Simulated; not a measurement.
# Structure of YN

YN (space group P6₃/mmc, No. 194), a = 3.990 Å and c = 4.865 Å. This is the relaxed structure, by PBEsol.

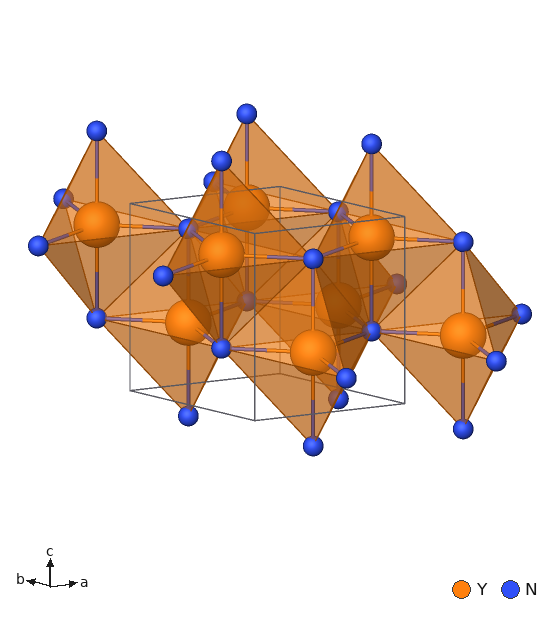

The Y atoms sit inside the shaded polyhedra. Thin lines mark the conventional cell. Atoms beyond the cell are drawn where they complete the neighbours of those inside.

Around each Y lie five N, at the corners of a trigonal bipyramid, three at 2.30 Å and two at 2.43 Å. The YN₅ trigonal bipyramids share edges and corners with one another. Each N is bound to five Y. The bonds link all atoms into one three-dimensional net.

With 2 formula units in a cell of 67.1 Å³ the density is 5.10 g/cm³. YN normally takes another structure (Fm3̄m).

Run time: 74 s on 4 threads of Arm Neoverse N1, overloaded host (cell relaxation, PBEsol, YN, 4 atoms, k-mesh 6×6×6, cutoff 1142.9 eV).
